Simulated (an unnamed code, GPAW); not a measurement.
**Optical response of a layer of TePtSe (model structure)**

A sheet has no bulk dielectric constant, so the results for TePtSe (model structure) are given per area. The cell was made here by substitution or stacking, whether or not such a phase is known. The cell is first relaxed with the unnamed code.

Method: DFT, LDA, plane-wave PAW (GPAW data sets), scalar-relativistic, RPA, optical limit, in GPAW 26.7.0.

### 1. The starting structure

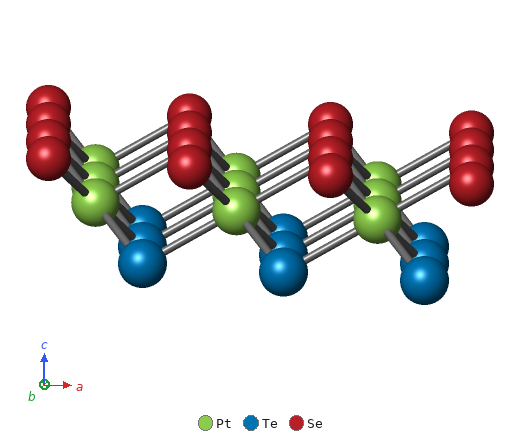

Start, viewed nearly edge on; platinum green, tellurium blue, selenium red. 3×3×1 cells are drawn. Bonds to atoms that aren't drawn are left out. Some periodic images of atoms are drawn too.

The cell holds 3 atoms: 1 Pt, 1 Te and 1 Se. Its edges and angles: a = 3.852 Å, b = 3.852 Å, c = 28.796 Å, α = 90.0°, β = 90.0°, γ = 120.0°. The Te of the upper face replaced by Se in a single layer of Te2Pt. Vacuum lies along c. The height across the vacuum is the one that the program set for its solve, not the one typed.

### 2. Relaxation

The structure was built or cut out here, so it is relaxed before any spectrum is computed.

This step: DFT, LDA, plane-wave PAW, default files, scalar-relativistic, relaxation (unnamed code).

Input file input.yaml:

```yaml
crystal:
  lattice:
    - [3.85232524, 0.0, 0.0]
    - [-1.92616262, 3.33621152, 0.0]
    - [0.0, 0.0, 18.6005]
  atoms:
    - { symbol: Pt, position: [0.33333333, 0.66666667, 0.5] }
    - { symbol: Te, position: [0.66666667, 0.33333333, 0.43284462] }
    - { symbol: Se, position: [0.0, 0.0, 0.56715538] }
  periodic: [true, true, false]
kpoints:
  mp_grid: { grid: [7, 7, 1] }
scf:
  occupations: { method: fermi_dirac, width: 0.05 }
hamiltonian:
  xc: lda
output:
  forces: true
  stress: true
relax:
  f_tol: 0.02
  max_steps: 50
  cell: {}
```

The run is started by

```bash
dft run input.yaml --threads 1 --pin off --max-ram 4096MiB --backend cpu --events-out ev --progress --plain --runs-dir out
```

Numbers of over 12 decimals in the logs are rounded to 6 here.

Log:

```text
Warning: crystal.periodic: the lattice vector that does not repeat stood 0.000° off the slab's normal, 18.601 Å along it as the deck builds it. The run solves the slab on a vector along the normal, 28.796 Å long, with every atom where it was (on the deck's vector they left 16.10 Å outside them, and the widest stretch free of ions among them is 1.25 Å). A fractional position that the run reports is one of the run's ce [...]
crystal.periodic: the lattice vector that does not repeat stood 0.000° off the slab's normal, 18.601 Å along it as the deck builds it. The run solves the slab on a vector along the normal, 28.796 Å long, with every atom where it was (on the deck's vector they left 16.10 Å outside them, and the widest stretch free of ions among them is 1.25 Å). A fractional position that the run reports is one of the run's cell, which [...]
Engine: dft, aarch64-unknown-linux-gnu
Pseudopotentials: kind: paw
Pseudopotential: Pt, paw, valence charge 18, recommended cutoff 420 eV (normal), Pt.paw
Pseudopotential: Te, paw, valence charge 16, recommended cutoff 420 eV (normal), Te.paw
Pseudopotential: Se, paw, valence charge 16, recommended cutoff 420 eV (normal), Se.paw
Functional definition: SPW92
  exchange = slater_x
  correlation = pw_c
Crystal: 3 atoms, lattice volume = 370.097 Å³
Basis set: ecut = 420 eV, 7249 PW (Γ)
Bands: 30, of which v1, the nominal top of the filled ones, is band 25 counted from 1 (24 counted from 0)
Symmetry: 6 space group operations
Space group: P3m1 (ITA 156), of the structure as read, at distance tolerance 7.2e-5 Å
k-points: 8 of 49 (time reversal used)
Non-local potential: Pt, projectors of the file, l = 0: 3, l = 1: 2, l = 2: 2, l = 3: 1
Non-local potential: Te, projectors of the file, l = 0: 2, l = 1: 2, l = 2: 2, l = 3: 2
Non-local potential: Se, projectors of the file, l = 0: 2, l = 1: 2, l = 2: 3, l = 3: 1
PAW form: soft (Blöchl's): semilocal exchange-correlation on the pseudo side does not see the compensation charge
PAW frozen core: Pt, regenerated for the run's functional, and the local potential with it (the file was generated under x = pbe(κ = 0.804, μ = 0.219515), c = pbe(β = 0.066725))
PAW frozen core: Te, regenerated for the run's functional, and the local potential with it (the file was generated under x = pbe(κ = 0.804, μ = 0.219515), c = pbe(β = 0.066725))
PAW frozen core: Se, regenerated for the run's functional, and the local potential with it (the file was generated under x = pbe(κ = 0.804, μ = 0.219515), c = pbe(β = 0.066725))
PAW one-centre angular grid: Pt, 590 points (default); XC on 64 Gauss nodes
PAW one-centre angular grid: Te, 590 points (default); XC on 64 Gauss nodes
PAW one-centre angular grid: Se, 590 points (default); XC on 64 Gauss nodes
Initial density: superposition of atomic densities (neutral atoms: chi_scale 0, normalization atom), corrected by the library's trained network
Initial wavefunctions: pseudopotential atomic-orbital guess
Functional: x = slater, c = lda
SCF iter   1: F=—  HF=-24456.209673 eV  |F-HF|=—  |Δ(HF+E_count)|=         —  Δρ=2.64e-3  dr2=3.33e-2  ethr=1.77e-3  ⟨swp⟩=14.0  Hψ=1668  notcnv=0
preconditioner: auto → Resta (q_TF=auto, 1.954 Å⁻¹)  ε∞=2.0  [insulator: Δε(μ)=1.181 eV  Ē_g=9.199 eV  σ=0.050 eV  W_gap=1.00  n_scr=46 (ndim 8)  ℏωp=9.1 eV  f_vac=0.781  D(μ)=0.00/eV (n_scr^D=0)  ε∞_Penn≈2.0  vacuum switching on, ρ_ref=6.1e-3 e/Å³]
SCF iter   2: F=—  HF=-24456.201636 eV  |F-HF|=—  |Δ(HF+E_count)|=   8.04e-3  Δρ=1.64e-3  dr2=6.31e-2  ethr=6.65e-5  ⟨swp⟩=4.0  Hψ=665  notcnv=0  defer=1
SCF iter   3: F=—  HF=-24456.197912 eV  |F-HF|=—  |Δ(HF+E_count)|=   3.72e-3  Δρ=1.03e-3  dr2=2.34e-2  ethr=6.65e-5  ⟨swp⟩=4.1  Hψ=433  notcnv=0  defer=1
SCF iter   4: F=—  HF=-24456.196217 eV  |F-HF|=—  |Δ(HF+E_count)|=   1.70e-3  Δρ=5.79e-4  dr2=3.73e-3  ethr=4.67e-5  ⟨swp⟩=2.5  Hψ=348  notcnv=0  defer=1
SCF iter   5: F=—  HF=-24456.195835 eV  |F-HF|=—  |Δ(HF+E_count)|=   3.82e-4  Δρ=1.99e-4  dr2=2.71e-4  ethr=7.46e-6  ⟨swp⟩=2.2  Hψ=332  notcnv=0  defer=1
SCF iter   6: F=—  HF=-24456.195856 eV  |F-HF|=—  |Δ(HF+E_count)|=   2.07e-5  Δρ=4.65e-5  dr2=7.40e-6  ethr=5.42e-7  ⟨swp⟩=3.0  Hψ=424  notcnv=0  defer=1
SCF iter   7: F=—  HF=-24456.195820 eV  |F-HF|=—  |Δ(HF+E_count)|=   3.62e-5  Δρ=1.26e-5  dr2=8.70e-7  ethr=1.48e-8  ⟨swp⟩=3.4  Hψ=504  notcnv=0  defer=1
SCF iter   8: F=-24456.195820 eV  HF=-24456.195820 eV  |F-HF|=1.80e-8  |Δ(HF+E_count)|=   4.03e-7  Δρ=3.58e-6  dr2=8.28e-8  ethr=2.00e-10  ⟨swp⟩=6.0  Hψ=1371  notcnv=0
SCF 1 converged in 8 iterations: F = -24456.195820 eV  dr2 = 8.28e-8
  greatest PAW one-centre occupation: 1.000 electrons in one spin orbital (limit 2), on the Se atom at site 2 (counted from 0), in its partial waves of l = 2
relax step   1: F+E_penalty+E_count = -24456.19582012 eV  Δ(F+E_penalty+E_count) = +0.000e0 eV  max|allowed force component| = 1.343e0 eV/Å  Δτ_max = 0.0000 Å  P = +1.499 N/m  Ω = 370.097 Å³  fix = [c, alpha, beta]  reactions: c +0.000 N/m  (8 SCF iters, dr2 threshold 1.00e-7 eV, accepted)
Crystal: 3 atoms, lattice volume = 366.657 Å³
Basis set: ecut = 420 eV, 7141 PW (Γ)
Initial density: handed on by an earlier stage of this run
Initial wavefunctions: those handed on with the density
iter 1 solved again at ethr=1.13e-4 eV; its pass at ethr=3.10e-3 eV (dr2=5.66e-2 eV) is discarded
SCF iter   1: F=—  HF=-24456.182964 eV  |F-HF|=—  |Δ(HF+E_count)|=         —  Δρ=6.71e-3  dr2=5.93e-2  ethr=1.13e-4  ⟨swp⟩=2.5  Hψ=1732  notcnv=0
preconditioner: auto → Resta (q_TF=auto, 1.957 Å⁻¹)  ε∞=2.1  [insulator: Δε(μ)=0.710 eV  Ē_g=8.700 eV  σ=0.050 eV  W_gap=1.00  n_scr=46 (ndim 8)  ℏωp=9.1 eV  f_vac=0.768  D(μ)=0.01/eV (n_scr^D=0)  ε∞_Penn≈2.1  vacuum switching on, ρ_ref=5.5e-3 e/Å³]
SCF iter   2: F=—  HF=-24456.169593 eV  |F-HF|=—  |Δ(HF+E_count)|=   1.34e-2  Δρ=3.44e-3  dr2=1.59e-2  ethr=1.13e-4  ⟨swp⟩=3.6  Hψ=473  notcnv=0
SCF iter   3: F=—  HF=-24456.170897 eV  |F-HF|=—  |Δ(HF+E_count)|=   1.30e-3  Δρ=1.71e-3  dr2=4.30e-2  ethr=3.18e-5  ⟨swp⟩=3.0  Hψ=413  notcnv=0  recentre
SCF iter   4: F=—  HF=-24456.168874 eV  |F-HF|=—  |Δ(HF+E_count)|=   2.02e-3  Δρ=8.50e-4  dr2=2.53e-2  ethr=3.18e-5  ⟨swp⟩=3.1  Hψ=375  notcnv=0
SCF iter   5: F=—  HF=-24456.167123 eV  |F-HF|=—  |Δ(HF+E_count)|=   1.75e-3  Δρ=3.00e-4  dr2=3.08e-4  ethr=3.18e-5  ⟨swp⟩=2.4  Hψ=318  notcnv=0
SCF iter   6: F=—  HF=-24456.167163 eV  |F-HF|=—  |Δ(HF+E_count)|=   4.04e-5  Δρ=1.11e-4  dr2=5.65e-5  ethr=6.16e-7  ⟨swp⟩=3.4  Hψ=468  notcnv=0  defer=1
[...]
SCF iter   2: F=—  HF=-24456.280333 eV  |F-HF|=—  |Δ(HF+E_count)|=   1.96e-3  Δρ=1.70e-3  dr2=1.89e-2  ethr=3.32e-5  ⟨swp⟩=3.5  Hψ=454  notcnv=0
SCF iter   3: F=—  HF=-24456.281189 eV  |F-HF|=—  |Δ(HF+E_count)|=   8.56e-4  Δρ=1.27e-3  dr2=3.30e-2  ethr=3.32e-5  ⟨swp⟩=3.1  Hψ=402  notcnv=0
SCF iter   4: F=—  HF=-24456.278490 eV  |F-HF|=—  |Δ(HF+E_count)|=   2.70e-3  Δρ=3.78e-4  dr2=7.22e-4  ethr=3.32e-5  ⟨swp⟩=2.5  Hψ=359  notcnv=0
SCF iter   5: F=—  HF=-24456.278438 eV  |F-HF|=—  |Δ(HF+E_count)|=   5.21e-5  Δρ=1.30e-4  dr2=4.01e-5  ethr=1.44e-6  ⟨swp⟩=3.4  Hψ=417  notcnv=0
SCF iter   6: F=—  HF=-24456.278433 eV  |F-HF|=—  |Δ(HF+E_count)|=   5.33e-6  Δρ=3.04e-5  dr2=2.93e-6  ethr=8.03e-8  ⟨swp⟩=3.5  Hψ=526  notcnv=0
SCF iter   7: F=—  HF=-24456.278384 eV  |F-HF|=—  |Δ(HF+E_count)|=   4.85e-5  Δρ=1.03e-5  dr2=4.08e-7  ethr=5.87e-9  ⟨swp⟩=3.0  Hψ=469  notcnv=0
SCF iter   8: F=—  HF=-24456.278385 eV  |F-HF|=—  |Δ(HF+E_count)|=   1.89e-7  Δρ=2.25e-6  dr2=1.85e-8  ethr=8.16e-10  ⟨swp⟩=3.5  Hψ=523  notcnv=0
SCF iter   9: F=—  HF=-24456.278385 eV  |F-HF|=—  |Δ(HF+E_count)|=   1.87e-8  Δρ=7.74e-7  dr2=2.19e-9  ethr=3.69e-11  ⟨swp⟩=3.0  Hψ=492  notcnv=0
SCF iter  10: F=—  HF=-24456.278385 eV  |F-HF|=—  |Δ(HF+E_count)|=   2.91e-9  Δρ=1.73e-7  dr2=8.02e-11  ethr=4.38e-12  ⟨swp⟩=3.5  Hψ=520  notcnv=0
SCF iter  11: F=-24456.278385 eV  HF=-24456.278385 eV  |F-HF|=9.09e-11  |Δ(HF+E_count)|=  2.55e-11  Δρ=4.29e-8  dr2=9.90e-12  ethr=1.00e-12  ⟨swp⟩=9.4  Hψ=1412  notcnv=0
SCF 3 converged in 11 iterations: F = -24456.278385 eV  dr2 = 9.90e-12
relax step   3: F+E_penalty+E_count = -24456.27838456 eV  Δ(F+E_penalty+E_count) = -8.256e-2 eV  max|allowed force component| = 1.313e-1 eV/Å  Δτ_max = 0.0971 Å  P = -0.691 N/m  Ω = 366.538 Å³  energy of the carried Pulay correction = +1.776e-4 eV  fix = [c, alpha, beta]  reactions: c -0.000 N/m  (11 SCF iters, accepted)
[...]
relax step   4: F+E_penalty+E_count = -24456.28150976 eV  Δ(F+E_penalty+E_count) = -3.125e-3 eV  max|allowed force component| = 2.321e-2 eV/Å  Δτ_max = 0.0087 Å  P = -0.201 N/m  Ω = 363.459 Å³  energy of the carried Pulay correction = +3.326e-4 eV  fix = [c, alpha, beta]  reactions: c -0.000 N/m  (7 SCF iters, dr2 threshold 3.00e-7 eV, accepted)
[...]
relax step   5: F+E_penalty+E_count = -24456.28177140 eV  Δ(F+E_penalty+E_count) = -2.616e-4 eV  max|allowed force component| = 2.229e-2 eV/Å  Δτ_max = 0.0015 Å  P = +0.047 N/m  Ω = 362.173 Å³  energy of the carried Pulay correction = +3.977e-4 eV  fix = [c, alpha, beta]  reactions: c +0.000 N/m  (6 SCF iters, dr2 threshold 6.49e-8 eV, accepted)
[...]
relax step   6: F+E_penalty+E_count = -24456.28179384 eV  Δ(F+E_penalty+E_count) = -2.244e-5 eV  max|allowed force component| = 2.944e-4 eV/Å  Δτ_max = 0.0013 Å  P = -0.000 N/m  Ω = 362.262 Å³  energy of the carried Pulay correction = +3.932e-4 eV  fix = [c, alpha, beta]  reactions: c -0.000 N/m  (5 SCF iters, dr2 threshold 3.10e-8 eV, accepted)
Initial wavefunctions: pseudopotential atomic-orbital guess (no wavefunctions were taken with the density)
iter 1 solved again at ethr=2.26e-6 eV; its pass at ethr=3.10e-3 eV (dr2=1.13e-3 eV) is discarded
SCF iter   1: F=—  HF=-24456.281466 eV  |F-HF|=—  |Δ(HF+E_count)|=         —  Δρ=1.32e-5  dr2=1.47e-7  ethr=2.26e-6  ⟨swp⟩=5.6  Hψ=2507  notcnv=0
eigensolver tolerance schedule: the retry pair's looser diagonalisation over-reported the residual by 7675.82 of it (diagonalisation noise at an unbounded share of the residual, at the tolerance the schedule requests for it); recorded, not acted on — ethr = c·dr2/N_el stays at c = 1.0e-1
preconditioner: auto → Resta (q_TF=auto, 1.961 Å⁻¹)  ε∞=2.0  [insulator: Δε(μ)=0.984 eV  Ē_g=9.010 eV  σ=0.050 eV  W_gap=1.00  n_scr=46 (ndim 8)  ℏωp=9.2 eV  f_vac=0.775  D(μ)=0.00/eV (n_scr^D=0)  ε∞_Penn≈2.0  vacuum switching on, ρ_ref=5.9e-3 e/Å³]
SCF iter   2: F=—  HF=-24456.281424 eV  |F-HF|=—  |Δ(HF+E_count)|=   4.25e-5  Δρ=8.43e-6  dr2=1.79e-7  ethr=2.94e-10  ⟨swp⟩=5.2  Hψ=829  notcnv=0
SCF iter   3: F=—  HF=-24456.281424 eV  |F-HF|=—  |Δ(HF+E_count)|=   7.12e-9  Δρ=5.48e-6  dr2=1.33e-7  ethr=2.94e-10  ⟨swp⟩=2.9  Hψ=461  notcnv=0
SCF iter   4: F=—  HF=-24456.281424 eV  |F-HF|=—  |Δ(HF+E_count)|=   1.58e-8  Δρ=1.71e-6  dr2=3.10e-8  ethr=2.67e-10  ⟨swp⟩=2.8  Hψ=375  notcnv=0
SCF iter   5: F=—  HF=-24456.281424 eV  |F-HF|=—  |Δ(HF+E_count)|=   2.05e-9  Δρ=1.13e-6  dr2=1.18e-8  ethr=6.19e-11  ⟨swp⟩=2.6  Hψ=343  notcnv=0
SCF iter   6: F=—  HF=-24456.281424 eV  |F-HF|=—  |Δ(HF+E_count)|=  6.77e-10  Δρ=5.26e-7  dr2=1.70e-9  ethr=2.35e-11  ⟨swp⟩=2.1  Hψ=323  notcnv=0
SCF iter   7: F=—  HF=-24456.281424 eV  |F-HF|=—  |Δ(HF+E_count)|=  8.73e-11  Δρ=1.40e-7  dr2=1.45e-10  ethr=3.41e-12  ⟨swp⟩=2.1  Hψ=345  notcnv=0
SCF iter   8: F=-24456.281424 eV  HF=-24456.281424 eV  |F-HF|=5.09e-11  |Δ(HF+E_count)|=    0.00e0  Δρ=2.02e-8  dr2=1.35e-12  ethr=1.00e-12  ⟨swp⟩=8.5  Hψ=1590  notcnv=0
SCF 7 converged in 8 iterations: F = -24456.281424 eV  dr2 = 1.35e-12
relax step   7: F+E_penalty+E_count = -24456.28142351 eV  Δ(F+E_penalty+E_count) = +3.703e-4 eV  max|allowed force component| = 3.885e-4 eV/Å  Δτ_max = 0.0000 Å  P = -0.000 N/m  Ω = 362.262 Å³  fix = [c, alpha, beta]  reactions: c -0.000 N/m  stress off target by 4.89e-4 N/m on what of the cell is left free  SCF on the basis re-selected at this cell (its energy is not comparable with the rows above)  (8 SCF iters)
basis re-selected at this cell: Δ(F+E_penalty+E_count) = +3.703e-4 eV, ΔP = -0.000 N/m vs the last step (what re-selecting the basis moved, of the pressure what is left beyond the Pulay correction that the steps carried, after the strain that the cell walked since its last selection, with what the two solves' SCF thresholds leave and, on support functions, any second-order correction that the steps lacked; it is no m [...]
SCF converged after 8 iterations
Free energy (F): -24456.281424 eV
Harris-Foulkes:  -24456.281424 eV  (|F-HF|=5.09e-11)
Internal energy: -24456.281413 eV  (E = F + TS)
E sigma→0 (E₀):  -24456.281418 eV
Entropy (-TS):   -0.000011 eV (-0.004 meV/atom)
Fermi energy:    -4.934511 eV
--- Per-component energies (eV) ---
  E_band       = -1737.998980
  E_kinetic    = 941.076426
  E_local      = -110760.277551  (includes V_loc(G=0)·N_el)
  E_nonlocal   = -686.785619
  E_hartree    = 54870.582022
  E_xc         = -488.404461
  E_vxc        = -506.872466  (∫ρ·V_xc dr)
  E_paw        = -15515.846494  (= ΣΔE_a)
  E_vpaw       = -466.303077  (= ΣTr[D̂ρ^β])
  E_aug_tail   = -0.000639  (compensation charges beyond the density's cutoff)
  E_ewald      = 47180.015011
  E_core_change = 3.359893  (= ΣΔE_core)
  E_smearing   = -0.000011  (= −TS)
  E_closure    = -0.000000  (closes the sum)
  Σ components = -24456.281424   (vs F -24456.281424, Δ=0.00e0)
--- Forces (eV/Å), atoms counted from 1 ---
  atom   1  Pt    -0.00000000     0.00000000    -0.00024327
  atom   2  Te     0.00000000    -0.00000000    -0.00020587
  atom   3  Se     0.00000000     0.00000000     0.00035818
  max |Σ_I F_I| component: 9.10e-5 eV/Å
--- 2D stress c σ (N/m, compression-positive) ---
       -0.000489      -0.000000       0.000000
       -0.000000      -0.000489       0.000000
        0.000000       0.000000      -0.000000
  P = ½ c Tr σ = -0.0005 N/m
--- Relaxed structure (6 steps of the walk, 5 accepted, 1 SCFs on fresh bases) ---
  F+E_penalty+E_count = -24456.28142351 eV   max|allowed force component| = 3.885e-4 eV/Å   (the final SCF, on the basis selected at the relaxed cell)
  cell:  # Å, volume = 362.2615 Å³
    - [3.811325, -1.5173187609217287e-18, 0]
    - [-1.905662, 3.300704, 0]
    - [0, 0, 28.796495]
  atoms:
    - { symbol: Pt, position: [0.333333, 0.666667, 0.324442] }
    - { symbol: Te, position: [0.666667, 0.333333, 0.275996] }
    - { symbol: Se, position: [1.7540748391389486e-18, 0, 0.368456] }
```

Run time: 54 s. Hardware: 1 thread of Arm Neoverse V2, shared host; peak memory 0.48 GiB.

With the open boundary the program solves in a cell lengthened to 28.8 Å along the normal; volumes below are of that cell.

The steps of the relaxation:

| step | energy less that of the first step (eV) | largest force component (eV/Å) | volume (Å³) |
| --- | --- | --- | --- |
| 1 | 0.0000 | 1.3433 | 370.10 |
| 2 | 0.0287 | 1.3469 | 366.66 |
| 3 | -0.0826 | 0.1313 | 366.54 |
| 4 | -0.0857 | 0.0232 | 363.46 |
| 5 | -0.0860 | 0.0223 | 362.17 |
| 6 | -0.0860 | 0.0003 | 362.26 |
| 7* | -0.0856 | 0.0004 | 362.26 |

Relaxation steps marked * repeat the geometry before them on a plane-wave basis chosen anew for their cell, so energy and pressure can jump there. Relaxation step 2 was tried and not accepted.

Forces are held to the 6 operations that the run works with; a distortion that breaks them can't arise in this run.

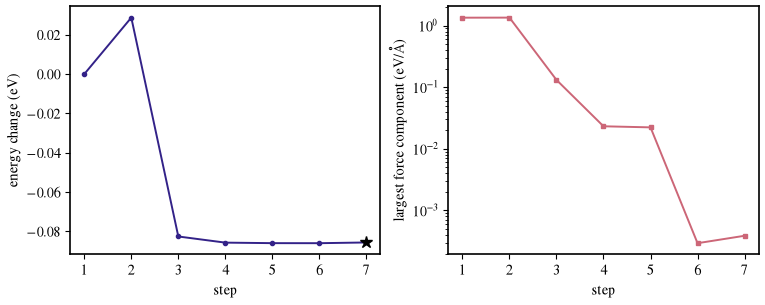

Energy and largest force along the relaxation. Stars mark steps on a basis chosen anew.

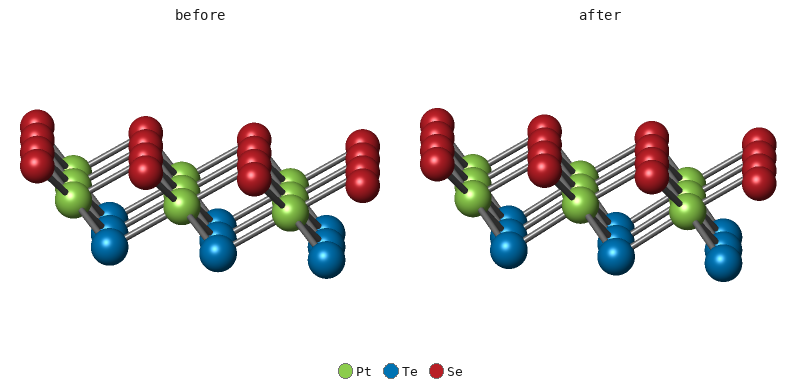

The structure before and after the relaxation, drawn at the same scale. Bonds to atoms that aren't drawn are left out.

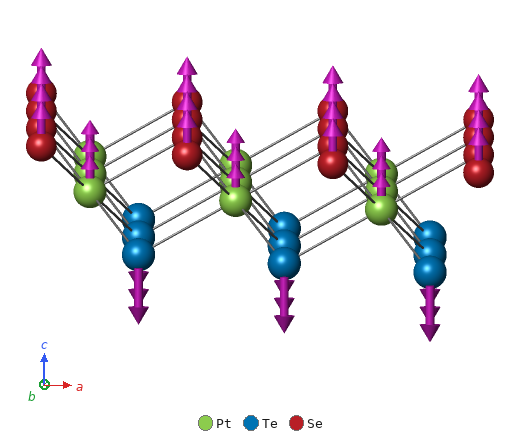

Displacements in the relaxation, exaggerated, measured against the changing cell; the longest in the cell stands for 0.10 Å. Bonds to atoms that aren't drawn are left out. 3×3×1 cells are drawn. Some periodic images of atoms are drawn too.

| cell as run | before | after | change |
| --- | --- | --- | --- |
| a (Å) | 3.852 | 3.811 | -1.1 % |
| b (Å) | 3.852 | 3.811 | -1.1 % |

The atoms that moved most (Å, along periodic axes as changes of fractional coordinates times the final cell, across vacuum about the mean position):

| atom | dx | dy | dz | length |
| --- | --- | --- | --- | --- |
| Te2 | 0.000 | 0.000 | -0.103 | 0.103 |
| Se3 | 0.000 | 0.000 | 0.061 | 0.061 |
| Pt1 | 0.000 | 0.000 | 0.043 | 0.043 |

Final coordinates:

```xyz
3
Lattice="3.8113 0.0000 0.0000 -1.9057 3.3007 0.0000 0.0000 0.0000 28.7965" Properties=species:S:1:pos:R:3
Pt    0.0000    2.2005    9.3428
Te    1.9057    1.1002    7.9477
Se    0.0000    0.0000   10.6102
```

The relaxation ends with a largest force component of 3.9e-4 eV/Å.

(Part 1 of 2 ends here.)

[Machine, clock and banner lines and Python warnings are left out of the logs.]

[Logs are printed without paths, hosts, clocks, repeated set-up lines and the standing remarks that a program may print on its own settings, such as how far it seeks lower states.]

[Hosts, paths, dates, database ids (printed as entryN), source tags and the programs' standing remarks are cut or masked in the printed files.]
